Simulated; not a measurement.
## SiC (P6_3mc): ε∞ across the axis, mean against volume, fitted and tested on a withheld row

System: SiC (P6_3mc), 4 C and 4 Si in the cell. From the study “SiC (P6_3mc): zone-centre modes under pressure”.

Method: DFT LDA, scalar-relativistic, plane waves, PAW; PAW set soft_1. Settings shared by all rows: cutoff 420 eV, 9×9×4 k-mesh. The PAW files were made for PBE; the program adapts parts of them to the functional of the run, but their partial waves stay those of PBE, an approximation that was not tested in this session. Only the zone centre was solved, so an instability at another wavevector cannot show here.

Each row is one cell with its response, relaxed at fixed volume as far as symmetry leaves anything free; energies are extrapolated to zero smearing, and E0 is that at rest; the axis is the Cartesian z axis of the cell; shape and atoms are relaxed in each cell where symmetry leaves them free.

Results; the value marked ? is withheld:

```csv
volume (Å³/atom),"ε∞ across the axis, mean"
9.1249,6.7453
9.3277,6.7823
9.5305,6.8216
9.7333,6.8636
9.936,?
10.037,6.9311
10.139,6.9549
10.342,7.0045
10.544,7.0569
10.747,7.1120
```

**Question.** Choose a law, fit it, and give the withheld ε∞ across the axis, mean (volume = 9.936 Å³/atom).

**Law.** No simple law fixes how ε∞ follows the volume; over a few percent its logarithm is smooth, so a cubic in u = ln(V/10.037) is fitted. In symbols, ln ε∞ = c0 + c1 u + c2 u² + c3 u³.

**Fit.** Least squares on 9 rows gives c0 = 1.93599, c1 = 0.335564, c2 = 0.579733 and c3 = 0.548939.

| volume (Å³/atom) | ln ε∞ | computed | fit | computed − fit |
| --- | --- | --- | --- | --- |
| 9.1249 | 1.9088 | 6.7453 | 6.74504 | 0.00026 |
| 9.3277 | 1.9143 | 6.7823 | 6.78215 | 0.00015 |
| 9.5305 | 1.9201 | 6.8216 | 6.82159 | 0.00001 |
| 9.7333 | 1.9262 | 6.8636 | 6.86346 | 0.00014 |
| 10.037 | 1.9360 | 6.9311 | 6.93090 | 0.00020 |
| 10.139 | 1.9394 | 6.9549 | 6.95487 | 0.00003 |
| 10.342 | 1.9466 | 7.0045 | 7.00462 | -0.00012 |
| 10.544 | 1.9540 | 7.0569 | 7.05686 | 0.00004 |
| 10.747 | 1.9618 | 7.1120 | 7.11218 | -0.00018 |

At u = 0 the slope d ln ε∞ / d ln V is 0.336, so ε∞ rises as the cell expands.

**Prediction.** At volume = 9.936 Å³/atom, the fit gives ln ε∞ = 1.9327, so the law predicts 6.90783. The computed value is 6.9079, within one unit of its last digit of the prediction. The row lies between fitted rows, so this is an interpolation.

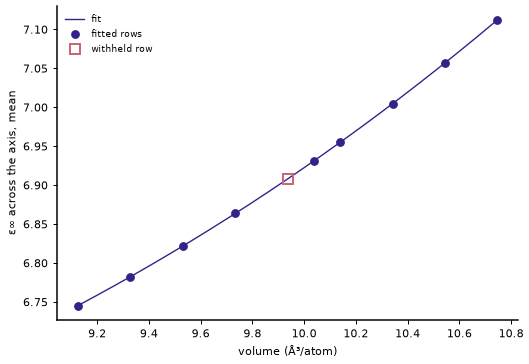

The rows, the fitted law and the withheld row.

Measured cost of this study's runs, whether or not they are used above (LDA, SiC, 8 atoms, k-mesh 9×9×4, cutoff 420 eV), all on 8 threads of Arm Neoverse V1, shared host:

| run | runs | wall time |
| --- | --- | --- |
| cell relaxation | 11 | 5 to 7 s each |
| DFPT phonons | 10 | 43 to 52 s each |

[Logs are printed without paths, hosts, clocks, repeated set-up lines and the standing remarks that a program may print on its own settings, such as how far it seeks lower states.]

[Hosts, paths, dates, database ids (printed as entryN), source tags and the programs' standing remarks are cut or masked in the printed files.]
